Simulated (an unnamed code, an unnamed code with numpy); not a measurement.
# Band extrema and thermoelectric coefficients of AlAs, part 2 of 2

Aim: where do the bands of AlAs have their extrema, how heavy are electrons and holes, and what Seebeck coefficient follows?

unnamed code; DFT PBE, scalar-relativistic, plane waves, PAW.

So far, gap on the ground-state mesh (eV): 1.44 in steps 2, 3 and 5.

### Step 6. Transport from the interpolated bands

The bands are interpolated by star functions and summed on a fine mesh. With rigid bands and one relaxation time τ, the Seebeck coefficient is free of τ and the conductivities scale with it.

This step: DFT PBE, scalar-relativistic, plane waves, PAW (unnamed code with numpy post-processing).

Numbers from this step:

- hole density-of-states mass at 300 K: 1.81 m_e, all valleys
- electron density-of-states mass at 300 K: 0.766 m_e, all valleys; rough where light
- gap used: 1.445 eV

Rigid bands, constant relaxation time; rows that the mesh does not resolve are left out; x, y and z agree. Transport, by row, the first 40 of 48 rows:

```csv
T (K),"doping (cm^-3, + holes)",mu - E_VBM (eV),S x (uV/K),sigma/tau x (1/(Ω m s)),kappa_e/tau x (W/(m K s)),S² sigma/tau x (W/(m K² s)),"R_H, B along z (cm³/C)",Lorenz number (1e-8 V²/K²),conductivity mass (m_e),minority/majority carriers,mean S with tau ~ 1/DOS (uV/K)
300,-1.00e21,1.843,-29.5,6.46e19,4.72e14,5.61e10,-0.00442,2.43,0.436,6.60e-33,-12.4
300,-3.00e20,1.64,-53.9,2.21e19,1.55e14,6.42e10,-0.0178,2.33,0.382,5.70e-29,-27.9
300,-1.00e20,1.538,-99.9,8.03e18,5.15e13,8.02e10,-0.0555,2.14,0.351,8.80e-27,-64.3
300,-3.00e19,1.475,-178.6,2.50e18,1.46e13,7.97e10,-0.187,1.95,0.338,3.40e-25,-136.5
300,-1.00e19,1.437,-264.8,8.41e17,4.73e12,5.90e10,-0.563,1.87,0.335,4.50e-24,-219
300,-3.00e18,1.402,-365.4,2.53e17,1.40e12,3.38e10,-1.88,1.84,0.334,5.80e-23,-317.6
300,-1.00e18,1.372,-459.1,8.44e16,4.65e11,1.78e10,-5.64,1.83,0.334,5.40e-22,-410.8
300,-1.00e17,1.312,-657.1,8.45e15,4.64e10,3.65e9,-56.4,1.83,0.334,5.50e-20,-608.5
300,1.00e17,0.1659,794.2,5.69e15,2.96e10,3.59e9,64.4,1.74,0.495,5.50e-20,733.3
300,1.00e18,0.1062,595.8,5.70e16,2.96e11,2.02e10,6.43,1.73,0.495,5.50e-22,535.2
300,3.00e18,0.0776,501.3,1.71e17,8.90e11,4.30e10,2.14,1.73,0.494,6.00e-23,441.2
300,1.00e19,0.0456,398.1,5.72e17,2.97e12,9.07e10,0.638,1.73,0.492,5.20e-24,340
300,3.00e19,0.0147,304.7,1.73e18,8.94e12,1.61e11,0.209,1.72,0.488,5.30e-25,252.2
300,1.00e20,-0.0243,204.3,5.87e18,3.04e13,2.45e11,0.0601,1.73,0.48,3.50e-26,167.7
300,3.00e20,-0.0742,117.4,1.76e19,9.96e13,2.43e11,0.0187,1.88,0.48,1.70e-27,97.2
300,1.00e21,-0.1795,52.2,5.33e19,3.72e14,1.45e11,0.0051,2.32,0.528,8.70e-30,30.2
600,-1.00e21,1.835,-59.3,6.45e19,9.31e14,2.27e11,-0.00436,2.41,0.437,7.40e-17,-26.5
600,-3.00e20,1.627,-103.8,2.16e19,2.85e14,2.33e11,-0.0174,2.2,0.391,1.40e-14,-60.8
600,-1.00e20,1.513,-171.2,7.67e18,9.26e13,2.25e11,-0.0544,2.01,0.367,3.70e-13,-122.3
600,-3.00e19,1.429,-263.5,2.36e18,2.70e13,1.64e11,-0.184,1.91,0.358,6.40e-12,-211.6
600,-1.00e19,1.365,-354.7,7.94e17,8.92e12,1.00e11,-0.553,1.87,0.355,6.60e-11,-301.7
600,-3.00e18,1.3,-457.2,2.39e17,2.67e12,5.00e10,-1.85,1.86,0.354,7.70e-10,-403.7
600,-1.00e18,1.243,-551.5,7.97e16,8.87e11,2.43e10,-5.54,1.85,0.353,7.00e-9,-497.9
600,-1.00e17,1.123,-749.8,7.98e15,8.87e10,4.48e9,-55.4,1.85,0.353,7.00e-7,-696.1
600,1.00e17,0.3911,868.6,5.66e15,5.63e10,4.27e9,56.8,1.66,0.498,7.10e-7,828.2
600,1.00e18,0.272,670.2,5.66e16,5.62e11,2.54e10,5.68,1.66,0.498,7.00e-9,629.9
600,3.00e18,0.215,575.5,1.70e17,1.69e12,5.62e10,1.89,1.66,0.498,7.80e-10,535.4
600,1.00e19,0.1521,471.9,5.66e17,5.64e12,1.26e11,0.567,1.66,0.498,6.90e-11,432.1
600,3.00e19,0.0936,377.6,1.70e18,1.70e13,2.42e11,0.188,1.67,0.498,7.50e-12,338.7
600,1.00e20,0.0255,275.1,5.64e18,5.78e13,4.27e11,0.0557,1.71,0.5,6.00e-13,238.8
600,3.00e20,-0.0482,184.9,1.67e19,1.82e14,5.70e11,0.018,1.82,0.507,4.80e-14,151.8
600,1.00e21,-0.1679,101.9,5.23e19,6.63e14,5.42e11,0.00506,2.11,0.539,1.40e-15,69.7
900,-1.00e21,1.822,-89.4,6.43e19,1.40e15,5.13e11,-0.00428,2.42,0.438,2.30e-11,-42.3
900,-3.00e20,1.603,-147.1,2.10e19,4.13e14,4.56e11,-0.0168,2.18,0.402,1.30e-9,-92.9
900,-1.00e20,1.473,-223.5,7.34e18,1.35e14,3.67e11,-0.0527,2.04,0.384,2.10e-8,-166
900,-3.00e19,1.362,-320.1,2.25e18,3.98e13,2.30e11,-0.178,1.97,0.376,2.90e-7,-261.1
900,-1.00e19,1.271,-412.6,7.53e17,1.32e13,1.28e11,-0.536,1.95,0.374,2.80e-6,-353.2
900,-3.00e18,1.176,-515.5,2.26e17,3.97e12,6.02e10,-1.79,1.95,0.373,3.20e-5,-456
900,-1.00e18,1.091,-609.6,7.55e16,1.38e12,2.81e10,-5.37,2.02,0.373,2.90e-4,-550.3
900,-1.00e17,0.9138,-767.2,7.92e15,6.88e11,4.66e9,-49.6,9.66,0.366,0.027,-736.4
```

Mean of the diagonal. Seebeck coefficient against p-type doping:

```csv
p-type doping (cm^-3),300 K (μV/K),600 K (μV/K),900 K (μV/K)
1.0e17,794,869,840
1.0e18,596,670,718
3.0e18,501,576,624
1.0e19,398,472,520
3.0e19,305,378,426
1.0e20,204,275,323
3.0e20,117,185,232
1.0e21,52.2,102,142
```

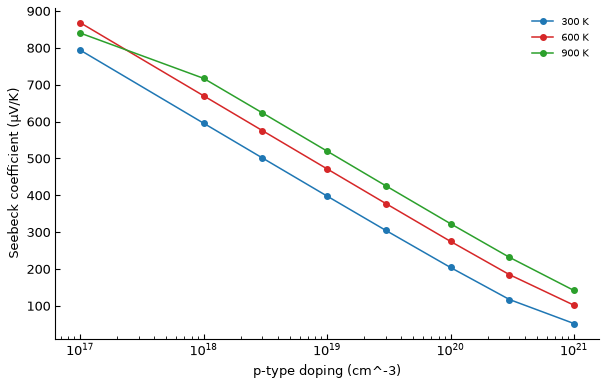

Seebeck coefficient against p-type doping.

Table of density of states by energy, zero at the valence-band maximum; read off at these points:

```csv
energy (eV),density of states (states/eV/cell)
-1.500,1.69
-1.250,1.56
-1.160,1.61
-1.000,1.48
-0.750,1.19
-0.500,0.682
-0.250,0.443
0.000,0.021
0.250,0
0.500,0
0.750,0
1.000,0
1.250,0
1.500,0.053
1.750,0.164
2.000,0.26
2.250,0.479
2.500,0.759
2.750,1.15
2.920,1.59
```

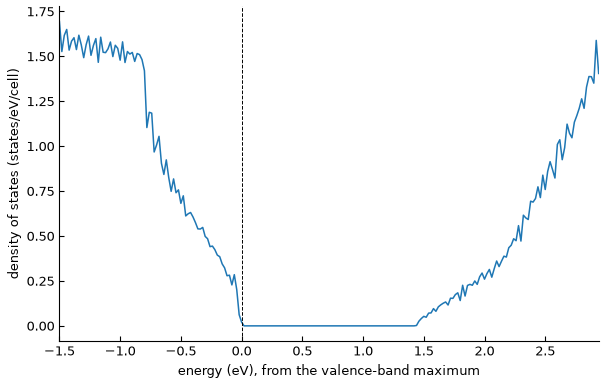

Density of states against energy.

Settings: bands on 16×16×16 points, 940 star functions (5 a point), sums on 99×99×99; no shift of the gap.

The thermal density-of-states mass of electrons, 0.77 mₑ, agrees with 0.76 mₑ from the curvature and the valley count.

### Step 7. Outcome

```
gap                                                      : 1.445 eV, indirect
valence-band maximum                                     : Γ
conduction-band minimum                                  : X
electron masses (mₑ)                                     : 0.238, 0.238, 0.849
electron valleys                                         : 3
hole masses along [100], from the top branch down (mₑ)   : 0.481, 0.481, 0.12
hole masses along [111], from the top branch down (mₑ)   : 1.22, 1.22, 0.092
Seebeck coefficient at 300 K, n-type 1e19 cm⁻³ (x, y, z) : -265, -265, -265 µV/K
Seebeck coefficient at 300 K, p-type 1e19 cm⁻³ (x, y, z) : 398, 398, 398 µV/K
```

In words: AlAs has an indirect gap of 1.44 eV at this level, from Γ to X, with conductivity masses of 0.31 mₑ (from the curvature) for electrons and 0.49 mₑ (thermal average) for holes. The conduction valley is strongly anisotropic: its heaviest mass is 3.6 times its lightest. The valence top is 3-fold degenerate, so holes have several branches whose masses depend on direction. Spin–orbit coupling, left out here, would split a branch off, which lowers the hole density of states and the p-type Seebeck coefficient. At 1e20 cm⁻³ and 300 K the power factor over τ is larger for holes, by a factor of 3.1; equal relaxation times are assumed, which favours heavy bands. Between 1e17 and 1e18 cm⁻³ the Seebeck coefficient of holes falls by 198 µV/K, the (k/e) ln 10 = 198 µV/K a decade of a non-degenerate gas. Semilocal functionals usually give gaps that are too small, and light masses that are too light along with them. Spin–orbit coupling is left out, which can shift and split bands of the heavier elements. The cell is held at the given size, where this functional leaves a pressure of 2.6 GPa; gaps, masses and elastic constants belong to that cell.

Wall times in the study that this comes from, which may hold more runs than are used here (unnamed code, PBE, AlAs, 2 atoms, cutoff 420 eV), all on 8 threads of Arm Neoverse V2, shared host:

| run | k-mesh | dense mesh | wall time |
| --- | --- | --- | --- |
| SCF | 6×6×6 | – | 0.29 s |
| SCF | 8×8×8 | – | 0.44 s |
| SCF, dense-mesh levels and bands, from a saved state | 8×8×8 | 16×16×16 | 1.2 s |
| SCF and states at listed k-points, from a saved state | 8×8×8 | – | 1.4 s |

Each time is that of one step. Some steps read the files of earlier runs, which need not all be listed here.

[Launcher and loader lines and one remark on files are left out of these logs.]

[Logs are printed without paths, hosts, clocks, repeated set-up lines and the standing remarks that a program may print on its own settings, such as how far it seeks lower states.]

[Hosts, paths, dates, database ids (printed as entryN), source tags and the programs' standing remarks are cut or masked in the printed files.]
